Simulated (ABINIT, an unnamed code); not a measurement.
# AlAs (F-43m): G0W0 with ABINIT, start to end, part 3 of 3

Aim: the G0W0 gap of AlAs (F-43m) on LDA, step by step.

ABINIT 10.8.3.22 (patched build); LDA and many-body steps on it, plane waves. Known limits of the many-body steps: not at the basis limit; exchange with frozen shells missing; no spin-orbit coupling; coarse k mesh.

So far. Step 4 (Empty states on the mesh, 4×4×4 mesh, 90 bands): On this mesh the gap is 1.351 eV. Step 5 (Screening, 4×4×4 mesh, 82 bands, screening to 176.9 eV): Local fields lower ε∞ by 11 %. On a Γ-centred mesh this coarse the value itself is usually too large, while a short band sum pulls it down.

### 6. Self-energy, 4×4×4 mesh, 82 bands, screening to 176.9 eV

The self-energy is evaluated for the states that the input lists, and the levels follow from it, in one-shot runs by the linearised quasiparticle equation.

This step: G0W0 on LDA, plane waves, norm-conserving pseudopotentials.

run.abi reads:

```
acell 3*1.0 Angstrom
rprim 
  0.000000000000 2.830400000000 2.830400000000
  2.830400000000 0.000000000000 2.830400000000
  2.830400000000 2.830400000000 -0.000000000000
ntypat 2
znucl 13 33
natom 2
typat 1 2
xred 
  0.000000000000 0.000000000000 0.000000000000
  0.250000000000 0.250000000000 0.250000000000
pp_dirpath "pseudos"
pseudos "Al.upf, As.upf"
ecut 34
ngkpt 4 4 4
nshiftk 1
shiftk 0 0 0
kptopt 1
chksymbreak 0
istwfk *1
occopt 1
irdwfk 1
optdriver 4
nband 82
gwcalctyp 0
ecutsigx 34
symsigma 1
nkptgw 2
kptgw 
  0.0000000000 0.0000000000 0.0000000000
  0.5000000000 0.5000000000 0.0000000000
bdgw 
  7 13
  8 11
ecuteps 6.5
irdscr 1
ppmodel 1
indata_prefix "in"
outdata_prefix "out"
tmpdata_prefix "tmp"
```

Launch:

```console
abinit run.abi > log
```

Numbers of over 12 decimals in the logs are rounded to 6 here.

What it wrote:

```text
.Version 10.8.3.22 of ABINIT. v10.8.2 released Aug 2026.

 Symmetries : space group F-4 3 m (#216); Bravais cF (face-center cubic)
[... echo of the input left out ...]
== DATASET  1 ==================================================================
-   mpi_nproc: 1, omp_nthreads: -1 (-1 if OMP is not activated)

--- !DatasetInfo
iteration_state: {dtset: 1, }
dimensions: {natom: 2, nkpt: 8, mband: 82, nsppol: 1, nspinor: 1, nspden: 1, mpw: 2914, }
cutoff_energies: {ecut:  34.0, pawecutdg:  -1.0, }
electrons: {nelect:   1.80000000E+01, charge:   0.00000000E+00, occopt:   1.00000000E+00, tsmear:   1.00000000E-02, }

 SIGMA: Calculation of the GW corrections

 Based on a program developped by R.W. Godby, V. Olevano, G. Onida, and L. Reining.
 Incorporated in ABINIT by V. Olevano, G.-M. Rignanese, and M. Torrent.
.Using double precision arithmetic ; gwpc =  8

[... cell and pseudopotentials left out ...]
--------------------------------------------------------------------------------

 ==== K-mesh for the wavefunctions ====
 Number of points in the irreducible wedge :     8
[... list of points left out ...]
 Together with 24 symmetry operations and time-reversal symmetry
 yields    64 points in the full Brillouin Zone.

 ==== Q-mesh for screening function ====
 Number of points in the irreducible wedge :     8
[... list of points left out ...]
 Together with 24 symmetry operations and time-reversal symmetry
 yields    64 points in the full Brillouin Zone.

 vcoul_init : cutoff-mode = AUXILIARY_FUNCTION
 q-points for optical limit:   1
     1)      0.000010    0.000020    0.000030
 setmesh: FFT mesh size selected  =    40x   40x   40
          total number of points  =        64000

 Number of electrons calculated from density =   18.0000; Expected =   18.0000
 average of density, n =  0.058817
 r_s =    1.5952
 omega_plasma =   23.3941 [eV]

 === KS Band Gaps ===
  >>>> For spin  1
   Minimum direct gap =   1.8347 [eV], located at k-point      :   0.0000  0.0000  0.0000
   Fundamental gap    =   1.3509 [eV], Top of valence bands at :   0.0000  0.0000  0.0000
                                       Bottom of conduction at :   0.5000  0.5000  0.0000
 SIGMA fundamental parameters:
 PLASMON POLE MODEL  1
 number of plane-waves for SigmaX                 2891
 number of plane-waves for SigmaC and W            259
 number of plane-waves for wavefunctions          2891
 number of bands                                    82
 number of independent spin polarizations            1
 number of spinorial components                      1
 number of k-points in IBZ                           8
 number of q-points in IBZ                           8
 number of symmetry operations                      24
 number of k-points in BZ                           64
 number of q-points in BZ                           64
 number of frequencies for dSigma/dE                 9
 frequency step for dSigma/dE [eV]                0.25
 number of omega for Sigma on real axis              0
 max omega for Sigma on real axis  [eV]           0.00
 zcut for avoiding poles [eV]                     0.10

 EPSILON^-1 parameters (SCR file):
 dimension of the eps^-1 matrix on file            259
 dimension of the eps^-1 matrix used               259
 number of plane-waves for wavefunctions          2891
 number of bands                                    82
 number of q-points in IBZ                           8
 number of frequencies                               2
 number of real frequencies                          1
 number of imag frequencies                          1

 matrix elements of self-energy operator (all in [eV])

 Perturbative Calculation

--- !SelfEnergy_ee
iteration_state: {dtset: 1, }
kpoint     : [   0.000,    0.000,    0.000, ]
spin       : 1
KS_gap     :    1.835
QP_gap     :    2.904
Delta_QP_KS:    1.069
data: !SigmaeeData |
     Band     E0 <VxcDFT>   SigX SigC(E0)      Z dSigC/dE  Sig(E)    E-E0       E
        7   3.709 -12.770 -15.317   1.568   0.781  -0.280 -13.535  -0.765   2.944
        8   3.709 -12.770 -15.317   1.568   0.781  -0.280 -13.535  -0.765   2.944
        9   3.709 -12.770 -15.317   1.568   0.781  -0.280 -13.535  -0.765   2.944
       10   5.544 -11.842  -7.656  -3.801   0.790  -0.266 -11.537   0.305   5.848
       11   7.973  -9.499  -4.835  -4.310   0.783  -0.277  -9.222   0.277   8.249
       12   7.973  -9.499  -4.835  -4.310   0.783  -0.277  -9.222   0.277   8.249
       13   7.973  -9.499  -4.835  -4.310   0.783  -0.277  -9.222   0.277   8.249

--- !SelfEnergy_ee
iteration_state: {dtset: 1, }
kpoint     : [   0.500,    0.500,    0.000, ]
spin       : 1
KS_gap     :    3.523
QP_gap     :    4.554
Delta_QP_KS:    1.030
data: !SigmaeeData |
     Band     E0 <VxcDFT>   SigX SigC(E0)      Z dSigC/dE  Sig(E)    E-E0       E
        8   1.536 -11.442 -14.619   2.090   0.769  -0.301 -12.278  -0.836   0.701
        9   1.536 -11.442 -14.619   2.090   0.769  -0.301 -12.278  -0.836   0.701
       10   5.060  -8.534  -4.576  -3.714   0.800  -0.250  -8.339   0.195   5.255
       11   5.922  -9.156  -5.076  -3.730   0.797  -0.255  -8.877   0.279   6.201

== END DATASET(S) ==============================================================
================================================================================

 -outvars: echo values of variables after computation  --------
           etotal      0.0000000000E+00
            nband          82
             nkpt           8
          spgroup         216
 [... the other variables as echoed above ...]

 Calculation completed.
```

This step gave:

```yaml
g0w0_gap_on_the_points_computed: 2.311 eV
starting_gap_on_the_mesh: 1.351 eV
k_of_the_valence_top: 0, 0, 0
k_of_the_conduction_bottom: 0.5, 0.5, 0
z_at_the_valence_top: 0.781
z_at_the_conduction_bottom: 0.8
least_direct_g0w0_gap_on_the_computed_points: 2.904 eV
```

The gap on the mesh goes from 1.35 eV to 2.31 eV, a correction of +0.96 eV.

Limits: finite bands, cutoff and mesh; exchange with frozen shells missing; no spin-orbit coupling; coarse k mesh. v1 is the top filled band, c1 the lowest empty one. Levels before and after the correction, in eV, zero at the valence-band top of each column:

|  | conduction bottom | valence top |
| --- | --- | --- |
| Kohn-Sham | 1.35 | 0.00 |
| G0W0 | 2.31 | 0.00 |

|  | level | energy (eV) |
| --- | --- | --- |
| Kohn-Sham | Γ v3-v1 | 0.000 |
| Kohn-Sham | Γ c1 | 1.835 |
| Kohn-Sham | Γ c2-c4 | 4.264 |
| Kohn-Sham | (0.5 0.5 0) v2-v1 | -2.173 |
| Kohn-Sham | (0.5 0.5 0) c1 | 1.351 |
| Kohn-Sham | (0.5 0.5 0) c2 | 2.213 |
| G0W0 | Γ v3-v1 | 0.000 |
| G0W0 | Γ c1 | 2.904 |
| G0W0 | Γ c2-c4 | 5.305 |
| G0W0 | (0.5 0.5 0) v2-v1 | -2.243 |
| G0W0 | (0.5 0.5 0) c1 | 2.311 |
| G0W0 | (0.5 0.5 0) c2 | 3.257 |

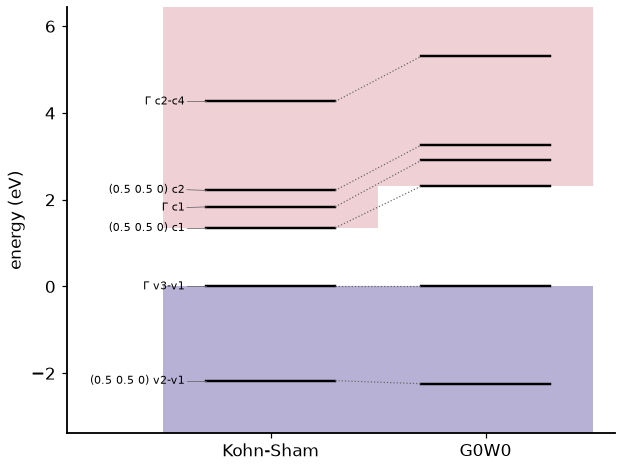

Levels before and after the correction. Shaded: valence and conduction bands.

### 8. Summary of results

```
LDA gap              : 1.35 eV, indirect
G0W0 gap on the mesh : 2.31 eV
GW settings          : 4×4×4 mesh, 82 bands, screening to 176.9 eV, Godby-Needs plasmon pole
known limits         : not at the basis limit; exchange with frozen shells missing; no spin-orbit coupling; coarse k mesh
```

G0W0 moves the gap on the mesh from 1.35 eV to 2.31 eV (+0.96 eV), with Z of 0.78 and 0.80 at the edges. Local fields lower the RPA ε∞ on this mesh from 17.55 to 15.67; a Γ-centred mesh this coarse tends to raise both, most where the direct gap is narrow, while a short band sum lowers them. Only 2 of the mesh's irreducible points were corrected, so a valley elsewhere could overtake. Against experiment, by G0W0@LDA: the direct gap of 2.90 eV lies −0.11 eV from the measured 3.018 eV (direct, 300 K, quoted 2023). An exciton line or allowed optical edge lies below the quasiparticle gap by the binding energy; a forbidden edge can push the onset above it. The calculation has static nuclei and no excitons; a measured gap holds zero-point and thermal motion, which mostly lowers it. Bands and cutoff are finite, so the gap is not at the basis limit. The miss can reach some tenths of an eV and take either sign; the mesh is an error of its own. In the G0W0 run levels were corrected at 2 k points alone, so a gap called «on the mesh» is the least over those, and an edge elsewhere would be missed. The 4×4×4 mesh is coarse for this cell, which bears on the long-range parts of exchange and screening. The norm-conserving file of at least one element keeps a d shell over frozen s and p shells of the same row. Exchange with those shells is missing from the self-energy, an error of 0.3 to 0.9 eV in cases checked, whose sign depends on which edge lies on those atoms. The many-body steps are scalar-relativistic: spin-orbit coupling is not in them.

[Paths, hosts, dates, memory and timing lines, banners, echoed tables and standing remarks are left out of the program output.]

[Logs are printed without paths, hosts, clocks, repeated set-up lines and the standing remarks that a program may print on its own settings, such as how far it seeks lower states.]

[Runs of the session that timed out or met a known fault of the program may be left out.]

[Hosts, paths, dates, database ids (printed as entryN), source tags and the programs' standing remarks are cut or masked in the printed files.]

[G0W0 gaps are taken among the corrected bands and points alone; a level outside them can change the order at an edge.]

[Where the unnamed code stands beside ABINIT at settings called matched, ABINIT's density can come from a denser mesh and the files from another edition; pairs whose starting gaps differed by over 0.03 eV were left out, so agreement reads better than it is.]
